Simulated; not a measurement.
# Molecular dynamics, with input and output: CH3NO2Si

- system: CH3NO2Si
- method: RKS BLYP/6-31G*

The geometry comes from this level: PBE0-D4/def2-TZVP. Figures and captions count atoms from 1; the log counts them from 0 in places.

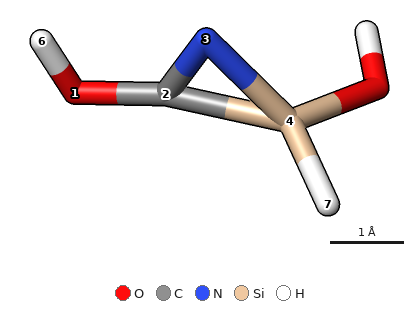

*The input geometry (stick view, seen at a tilt; atoms are numbered from 1 in the order of the input).*

Bond lengths as drawn: C–N 1.29 Å, C–O 1.32 Å, C–Si 1.76 Å, H–O 0.96 to 0.97 Å, H–Si 1.47 Å, N–Si 1.75 Å and O–Si 1.63 Å.

Input
```yaml
crystal:
  periodic: [false, false, false]
  atoms:
    - {symbol: O, position_ang: [-0.778193, 0.950511, 1.793152]}
    - {symbol: C, position_ang: [-0.243598, 0.210717, 0.839529]}
    - {symbol: N, position_ang: [0.985221, -0.168406, 0.703476]}
    - {symbol: Si, position_ang: [0.003338, -0.730585, -0.631916]}
    - {symbol: O, position_ang: [0.147142, -0.135483, -2.139065]}
    - {symbol: H, position_ang: [-0.066098, 1.176209, 2.416189]}
    - {symbol: H, position_ang: [-0.363861, -2.142655, -0.798523]}
    - {symbol: H, position_ang: [0.408149, 0.782492, -2.238742]}
basis:
  gaussian: {orbitals: "6-31G*"}
hamiltonian: {xc: {name: BLYP}}
md: {timestep: 1 fs, n_steps: 30, ensemble: nvt_langevin, temperature: 300, initial_velocities: maxwell_boltzmann, friction: 0.01, seed: 799}
```

Run as:
```bash
dft run in.yaml --threads 2 --pin off --events-out ev --progress --plain --max-ram 4352MiB
```

Log
```
Functional definition: BLYP
  name "BLYP"
  cite "Becke, Phys. Rev. A 38, 3098 (1988) doi:10.1103/PhysRevA.38.3098"
  cite "Lee, Yang & Parr, Phys. Rev. B 37, 785 (1988) doi:10.1103/PhysRevB.37.785"
  parameter beta = 0.0042
  parameter a = 0.04918
  parameter b = 0.132
  parameter c = 0.2533
  parameter d = 0.349
  exchange = b88_x(beta = beta)
  correlation = lyp_c(a = a, b = b, c = c, d = d)
947 factors; their error is unknown
mean field evaluation 1: about -14531.7504 eV, gradient 8.4e1 eV
mean field evaluation 2: about -14487.5541 eV, gradient 1.6e2 eV
mean field evaluation 4: about -14544.2003 eV, gradient 2.1e1 eV
mean field evaluation 8: about -14545.0152 eV, gradient 1.0e-1 eV
mean field evaluation 16: about -14544.9462 eV, gradient 3.9e-4 eV
mean field -14544.94615083 eV, -534.5169121245 hartree, gradient 2.5e-5 eV, S^2 0.000000; 0 other end points of the search recorded, 0 dependent functions left out
the calculation of the forces begins
reference -14544.94643511 eV, -534.5169225714 hartree; 23, 23 occupied and 62, 62 virtual orbitals, 947 factors
md step     0: t =     0.00 fs  T =   262.5 K  F+E_penalty+E_count = -14544.94615083 eV  E_kin = 0.271446 eV  (29 SCF iters)
these checks for a lower state are left out or cut short: starts, cluster_reference, orbital_swaps, neighbouring_geometries, increment
947 factors; their error is unknown
mean field -14544.92790816 eV, -534.5162417185 hartree, gradient 7.4e-6 eV, S^2 0.000000; 0 other end points of the search recorded, 0 dependent functions left out
the calculation of the forces begins
reference -14544.92819137 eV, -534.5162521262 hartree; 23, 23 occupied and 62, 62 virtual orbitals, 947 factors
md step     1: t =     1.00 fs  T =   268.4 K  F+E_penalty+E_count = -14544.92790816 eV  E_kin = 0.277535 eV  (33 SCF iters)
[... from here on the SCF iterations and repeated set-up lines of each step are left out, up to the last step ...]
md step     2: t =     2.00 fs  T =   278.7 K  F+E_penalty+E_count = -14544.92278165 eV  E_kin = 0.288221 eV  (33 SCF iters)
md step     3: t =     3.00 fs  T =   276.3 K  F+E_penalty+E_count = -14544.92072918 eV  E_kin = 0.285749 eV  (33 SCF iters)
md step     4: t =     4.00 fs  T =   278.9 K  F+E_penalty+E_count = -14544.89356706 eV  E_kin = 0.288355 eV  (33 SCF iters)
md step     5: t =     5.00 fs  T =   277.8 K  F+E_penalty+E_count = -14544.86207230 eV  E_kin = 0.287219 eV  (33 SCF iters)
md step     6: t =     6.00 fs  T =   284.0 K  F+E_penalty+E_count = -14544.86017136 eV  E_kin = 0.293726 eV  (34 SCF iters)
md step     7: t =     7.00 fs  T =   287.1 K  F+E_penalty+E_count = -14544.87561327 eV  E_kin = 0.296853 eV  (32 SCF iters)
md step     8: t =     8.00 fs  T =   279.2 K  F+E_penalty+E_count = -14544.87507449 eV  E_kin = 0.288752 eV  (34 SCF iters)
md step     9: t =     9.00 fs  T =   275.1 K  F+E_penalty+E_count = -14544.85096380 eV  E_kin = 0.284437 eV  (33 SCF iters)
md step    10: t =    10.00 fs  T =   278.1 K  F+E_penalty+E_count = -14544.82802403 eV  E_kin = 0.287565 eV  (33 SCF iters)
md step    11: t =    11.00 fs  T =   315.2 K  F+E_penalty+E_count = -14544.84502422 eV  E_kin = 0.325988 eV  (33 SCF iters)
md step    12: t =    12.00 fs  T =   369.8 K  F+E_penalty+E_count = -14544.87459944 eV  E_kin = 0.382388 eV  (33 SCF iters)
md step    13: t =    13.00 fs  T =   348.5 K  F+E_penalty+E_count = -14544.84971510 eV  E_kin = 0.360355 eV  (33 SCF iters)
md step    14: t =    14.00 fs  T =   305.5 K  F+E_penalty+E_count = -14544.79784228 eV  E_kin = 0.315942 eV  (33 SCF iters)
md step    15: t =    15.00 fs  T =   288.5 K  F+E_penalty+E_count = -14544.78284056 eV  E_kin = 0.298340 eV  (33 SCF iters)
md step    16: t =    16.00 fs  T =   353.9 K  F+E_penalty+E_count = -14544.82670866 eV  E_kin = 0.365942 eV  (34 SCF iters)
md step    17: t =    17.00 fs  T =   347.4 K  F+E_penalty+E_count = -14544.87757259 eV  E_kin = 0.359266 eV  (31 SCF iters)
md step    18: t =    18.00 fs  T =   349.7 K  F+E_penalty+E_count = -14544.86783413 eV  E_kin = 0.361655 eV  (34 SCF iters)
md step    19: t =    19.00 fs  T =   321.0 K  F+E_penalty+E_count = -14544.82335174 eV  E_kin = 0.331951 eV  (33 SCF iters)
md step    20: t =    20.00 fs  T =   296.9 K  F+E_penalty+E_count = -14544.83276119 eV  E_kin = 0.307012 eV  (33 SCF iters)
md step    21: t =    21.00 fs  T =   342.0 K  F+E_penalty+E_count = -14544.87928237 eV  E_kin = 0.353635 eV  (33 SCF iters)
md step    22: t =    22.00 fs  T =   337.2 K  F+E_penalty+E_count = -14544.87789523 eV  E_kin = 0.348736 eV  (33 SCF iters)
md step    23: t =    23.00 fs  T =   279.6 K  F+E_penalty+E_count = -14544.82023910 eV  E_kin = 0.289087 eV  (33 SCF iters)
md step    24: t =    24.00 fs  T =   250.1 K  F+E_penalty+E_count = -14544.76941111 eV  E_kin = 0.258630 eV  (34 SCF iters)
md step    25: t =    25.00 fs  T =   237.2 K  F+E_penalty+E_count = -14544.76643503 eV  E_kin = 0.245289 eV  (33 SCF iters)
md step    26: t =    26.00 fs  T =   249.5 K  F+E_penalty+E_count = -14544.78846061 eV  E_kin = 0.258042 eV  (33 SCF iters)
md step    27: t =    27.00 fs  T =   246.9 K  F+E_penalty+E_count = -14544.77856560 eV  E_kin = 0.255359 eV  (33 SCF iters)
md step    28: t =    28.00 fs  T =   206.4 K  F+E_penalty+E_count = -14544.73439396 eV  E_kin = 0.213431 eV  (33 SCF iters)
md step    29: t =    29.00 fs  T =   203.5 K  F+E_penalty+E_count = -14544.72217708 eV  E_kin = 0.210435 eV  (33 SCF iters)
these checks for a lower state are left out or cut short: starts, cluster_reference, orbital_swaps, neighbouring_geometries, increment
947 factors; their error is unknown
mean field -14544.75757043 eV, -534.5099819226 hartree, gradient 9.5e-6 eV, S^2 0.000000; 0 other end points of the search recorded, 0 dependent functions left out
the calculation of the forces begins
reference -14544.75785873 eV, -534.5099925175 hartree; 23, 23 occupied and 62, 62 virtual orbitals, 947 factors
947 factors; their error is unknown
mean field evaluation 256: about -14540.7037 eV, gradient 4.2e1 eV
mean field -14544.75757043 eV, -534.5099819226 hartree, gradient 2.3e-5 eV, S^2 0.000000; 1 other end points of the search recorded, 0 dependent functions left out
the calculation of the forces begins
reference -14544.75785873 eV, -534.5099925175 hartree; 23, 23 occupied and 62, 62 virtual orbitals, 947 factors
md step    30: t =    30.00 fs  T =   226.5 K  F+E_penalty+E_count = -14544.75757043 eV  E_kin = 0.234210 eV  (31 SCF iters)
```

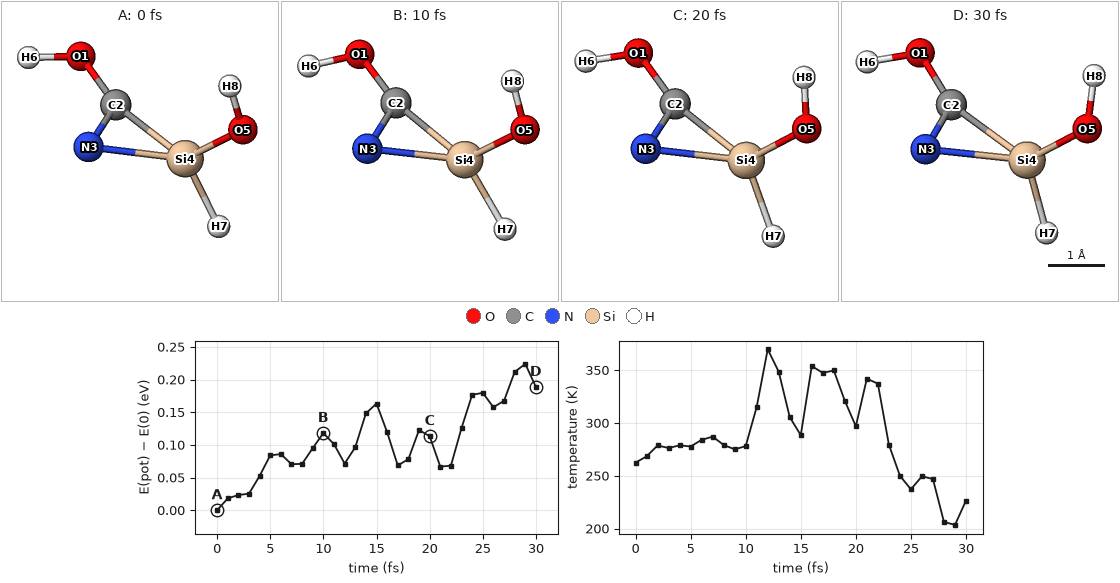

*Frames of the molecular dynamics (ball-and-stick, seen at a tilt) above the curves, on which the letters mark them.*

The trajectory kept here has 31 frames over 30 fs. The temperature starts at 262 K, ranges from 204 to 370 K and averages 284 K over the second half. The potential energy ends 0.189 eV above its first value. After an unweighted best fit of the last frame on the first, the root-mean-square displacement is 0.18 Å.

```
Total energy: -14544.75785873 eV, -534.5099925175 hartree
Atom 0 at    -0.952891     1.005407     1.717687 Å, force    -0.726985    -0.277045    -0.658925 eV/Å
Atom 1 at    -0.259441     0.245550     0.849032 Å, force    -1.558683    -0.285700    -2.188858 eV/Å
Atom 2 at     0.942523    -0.170590     0.817555 Å, force     1.911685    -0.396313     0.129663 eV/Å
Atom 3 at     0.101793    -0.721579    -0.714871 Å, force    -0.588143     1.028311     2.028983 eV/Å
Atom 4 at     0.310276    -0.083113    -2.235171 Å, force     0.326269    -0.873155    -0.036242 eV/Å
Atom 5 at    -0.413097     1.049813     2.515401 Å, force     0.800087     0.327483     1.164919 eV/Å
Atom 6 at    -0.097517    -2.184139    -0.683562 Å, force    -0.003550    -0.035762    -0.534154 eV/Å
Atom 7 at     0.014226     0.817635    -2.417998 Å, force    -0.160680     0.512181     0.094614 eV/Å
Dipole moment:    -0.189458     0.184309    -0.108249 e Å
```

Trajectory as extended XYZ (Å, eV, eV/Å), 12 of the 31 frames kept, from step=0 to step=30
```
8
Properties=species:S:1:pos:R:3:forces:R:3 step=0 time_fs=0.0 energy=-14544.94615 temperature=262.5
O    -0.7782    0.9505    1.7932   -1.3087   0.4916   0.2784
C    -0.2436    0.2107    0.8395   -0.7820   0.0332  -0.1503
N     0.9852   -0.1684    0.7035    1.7283  -0.1628   0.4785
Si    0.0033   -0.7306   -0.6319   -0.4228  -0.7481  -0.0263
O     0.1471   -0.1355   -2.1391   -0.1355  -0.4830  -1.0842
H    -0.0661    1.1762    2.4162    0.7390   0.2273   0.6322
H    -0.3639   -2.1427   -0.7985   -0.0507  -0.2137  -0.0492
H     0.4081    0.7825   -2.2387    0.2324   0.8554  -0.0791
8
Properties=species:S:1:pos:R:3:forces:R:3 step=3 time_fs=3.0 energy=-14544.92073 temperature=276.3
O    -0.8015    0.9560    1.7892    0.8211   0.6033   1.4360
C    -0.2420    0.2255    0.8358   -1.4005   0.0251  -0.2497
N     0.9771   -0.1755    0.7091    2.0237  -0.1175   0.7744
Si    0.0117   -0.7317   -0.6272   -0.5932  -1.0742  -0.8385
O     0.1630   -0.1366   -2.1471   -0.0053  -0.1131  -0.7116
H    -0.0271    1.1220    2.4492   -0.9817  -0.0160  -0.5819
H    -0.3196   -2.1546   -0.9138   -0.0062   0.0672   0.3103
H     0.3701    0.8054   -2.1995    0.1421   0.6251  -0.1389
8
Properties=species:S:1:pos:R:3:forces:R:3 step=5 time_fs=5.0 energy=-14544.86207 temperature=277.8
O    -0.8138    0.9622    1.7902    1.2623   0.3524   1.3349
C    -0.2448    0.2358    0.8311   -1.2560  -0.0911  -0.2659
N     0.9782   -0.1803    0.7159    1.6017   0.0210   0.8652
Si    0.0179   -0.7330   -0.6262   -0.5410  -1.1199  -1.2192
O     0.1727   -0.1374   -2.1560    0.3677   2.0785  -0.5371
H    -0.0255    1.0864    2.4524   -1.1817   0.1026  -0.5924
H    -0.2808   -2.1610   -0.9808   -0.0107   0.1959   0.5125
H     0.3458    0.8674   -2.1747   -0.2422  -1.5394  -0.0980
8
Properties=species:S:1:pos:R:3:forces:R:3 step=8 time_fs=8.0 energy=-14544.87507 temperature=279.2
O    -0.8301    0.9775    1.7935   -0.3684  -0.2530  -0.6749
C    -0.2553    0.2488    0.8219   -0.4103  -0.3970  -0.3327
N     0.9863   -0.1865    0.7292    0.3391   0.3176   0.8042
Si    0.0260   -0.7368   -0.6291   -0.2424  -0.6422  -1.4410
O     0.1931   -0.1312   -2.1718    0.0844   1.1472   0.0650
H    -0.0963    1.0337    2.4215    0.7159   0.4904   1.2290
H    -0.2261   -2.1452   -1.0413   -0.1170  -0.0882   0.6165
H     0.2963    0.8587   -2.1511   -0.0014  -0.5747  -0.2662
8
Properties=species:S:1:pos:R:3:forces:R:3 step=11 time_fs=11.0 energy=-14544.84502 temperature=315.2
O    -0.8473    0.9922    1.7949    0.0904  -0.5117  -0.6639
C    -0.2710    0.2530    0.8120    0.7792  -0.3254   0.3449
N     0.9978   -0.1908    0.7456   -1.1421   0.5252   0.4281
Si    0.0313   -0.7398   -0.6356    0.2862  -0.0700  -1.4159
O     0.2177   -0.1217   -2.1885   -0.2278  -1.7030   0.5024
H    -0.1392    1.0133    2.4758    0.2586   0.3248   0.5364
H    -0.1726   -2.1363   -1.0509   -0.2425  -0.3954   0.5316
H     0.2631    0.8180   -2.1688    0.1980   2.1555  -0.2636
8
Properties=species:S:1:pos:R:3:forces:R:3 step=14 time_fs=14.0 energy=-14544.79784 temperature=305.5
O    -0.8649    1.0043    1.7923    1.1615  -0.6018   0.5099
C    -0.2859    0.2545    0.8015    1.6237  -0.1138   1.2243
N     1.0002   -0.1922    0.7641   -2.0570   0.5738  -0.0162
Si    0.0381   -0.7427   -0.6456    0.7215   0.5349  -1.1256
O     0.2444   -0.1159   -2.2038   -0.2395   1.6611   0.5680
H    -0.1739    1.0235    2.5732   -0.9807   0.0526  -1.3998
H    -0.1207   -2.1496   -1.0063   -0.3130  -0.5009   0.3027
H     0.2446    0.9055   -2.2130    0.0835  -1.6059  -0.0633
8
Properties=species:S:1:pos:R:3:forces:R:3 step=16 time_fs=16.0 energy=-14544.82671 temperature=353.9
O    -0.8738    1.0098    1.7903    0.4499  -0.6167  -0.0902
C    -0.2902    0.2527    0.7990    1.7636  -0.0382   1.3993
N     0.9952   -0.1897    0.7758   -2.1433   0.4975  -0.2530
Si    0.0415   -0.7445   -0.6548    0.8114   0.6292  -0.8586
O     0.2613   -0.1084   -2.2129   -0.3327   1.4944   0.6031
H    -0.2382    1.0303    2.5870   -0.3772  -0.0274  -1.0363
H    -0.0984   -2.1760   -0.9579   -0.2967  -0.2598   0.1795
H     0.2288    0.9132   -2.2435    0.1249  -1.6790   0.0561
8
Properties=species:S:1:pos:R:3:forces:R:3 step=19 time_fs=19.0 energy=-14544.82335 temperature=321.0
O    -0.8891    1.0150    1.7859   -1.5305  -0.7195  -2.7057
C    -0.2820    0.2467    0.8059    1.0307   0.1889   1.1967
N     0.9801   -0.1822    0.7907   -1.2953   0.2350  -0.3512
Si    0.0495   -0.7441   -0.6680    0.6053   0.4332  -0.4608
O     0.2784   -0.0927   -2.2231   -0.1078  -2.1878   0.9349
H    -0.3478    1.0503    2.5618    1.6045  -0.0071   1.4639
H    -0.0871   -2.2215   -0.8673   -0.1987   0.3222  -0.0054
H     0.1889    0.8464   -2.2892   -0.1083   1.7351  -0.0723
8
Properties=species:S:1:pos:R:3:forces:R:3 step=22 time_fs=22.0 energy=-14544.87789 temperature=337.2
O    -0.9097    1.0154    1.7712    0.0646  -0.5692  -0.2765
C    -0.2676    0.2417    0.8208   -0.4766   0.4793   0.5755
N     0.9590   -0.1772    0.8032    0.3652  -0.2136  -0.2668
Si    0.0605   -0.7417   -0.6817    0.2408   0.5369   0.1863
O     0.2905   -0.0855   -2.2300   -0.2162  -0.2606   0.5772
H    -0.3596    1.0642    2.6131    0.0482  -0.1117  -0.7853
H    -0.0841   -2.2394   -0.7782   -0.1060   0.5348  -0.2485
H     0.1315    0.8819   -2.3443    0.0800  -0.3959   0.2381
8
Properties=species:S:1:pos:R:3:forces:R:3 step=25 time_fs=25.0 energy=-14544.76643 temperature=237.2
O    -0.9293    1.0116    1.7524    0.8201  -0.4373   1.0105
C    -0.2558    0.2404    0.8370   -1.9197   0.5814  -0.4006
N     0.9431   -0.1744    0.8106    1.9642  -0.5929  -0.0766
Si    0.0759   -0.7369   -0.6956   -0.1320   1.2513   0.9333
O     0.2991   -0.0815   -2.2328   -0.2561   0.5224   0.1528
H    -0.3626    1.0641    2.6268   -0.6392  -0.0722  -1.6177
H    -0.0881   -2.2019   -0.7130   -0.0863  -0.0497  -0.4545
H     0.0875    0.8903   -2.3882    0.2489  -1.2030   0.4529
8
Properties=species:S:1:pos:R:3:forces:R:3 step=27 time_fs=27.0 energy=-14544.77857 temperature=246.9
O    -0.9383    1.0086    1.7407   -0.0330  -0.4056  -0.0717
C    -0.2530    0.2420    0.8442   -2.2768   0.3787  -1.1676
N     0.9389   -0.1719    0.8143    2.4630  -0.6583   0.0376
Si    0.0868   -0.7319   -0.7038   -0.3442   1.5215   1.3515
O     0.3026   -0.0785   -2.2343    0.2968  -1.4660   0.3970
H    -0.3970    1.0578    2.5718    0.2010   0.1088  -0.0960
H    -0.0950   -2.1797   -0.6859   -0.0756  -0.3452  -0.5243
H     0.0692    0.8368   -2.3986   -0.2312   0.8662   0.0735
8
Properties=species:S:1:pos:R:3:forces:R:3 step=30 time_fs=30.0 energy=-14544.75757 temperature=226.5
O    -0.9529    1.0054    1.7177   -0.7270  -0.2770  -0.6589
C    -0.2594    0.2455    0.8490   -1.5587  -0.2857  -2.1889
N     0.9425   -0.1706    0.8176    1.9117  -0.3963   0.1297
Si    0.1018   -0.7216   -0.7149   -0.5881   1.0283   2.0290
O     0.3103   -0.0831   -2.2352    0.3263  -0.8732  -0.0362
H    -0.4131    1.0498    2.5154    0.8001   0.3275   1.1649
H    -0.0975   -2.1841   -0.6836   -0.0036  -0.0358  -0.5342
H     0.0142    0.8176   -2.4180   -0.1607   0.5122   0.0946
```

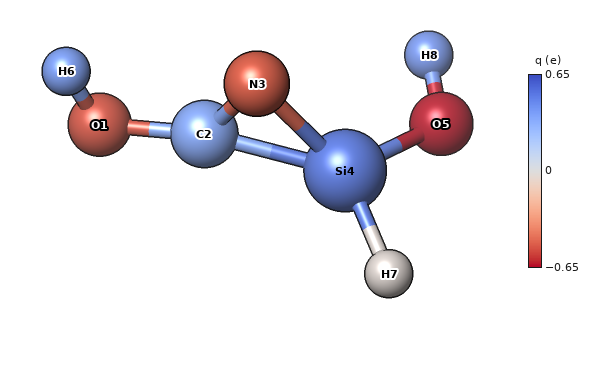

*Mulliken charges, as the colour of each atom (ball-and-stick view, seen at a tilt; atoms are numbered from 1 in the order of the input).*

By element: O −0.62 to −0.51, C +0.34, N −0.47, Si +0.49 and H −0.03 to +0.42 e.

Results in brief

| quantity | value |
| --- | --- |
| outcome | finished |
| mean temperature over the second half | 284 K |
| trajectory | 30 steps, 30 fs |
| ensemble | nvt_langevin |
| temperature in the input | 300 K |
| time step | 1 fs |
| potential energy (last step) | −14544.7579 eV |
| SCF solution under orbital rotations (last step) | stable |
| largest force (length of the vector) (last step) | 2.702 eV/Å |
| dipole moment (last step) | 1.37 D |
| hardware | 2 threads of Arm Neoverse V2, 23 GiB of memory available, shared host |
| wall time | 36 s (CPU time 68 s) |
| peak memory | 0.11 GiB |

So short a trajectory is not equilibrated. The logged temperature at the start can lie below the typed one, since it is counted over all degrees of freedom.
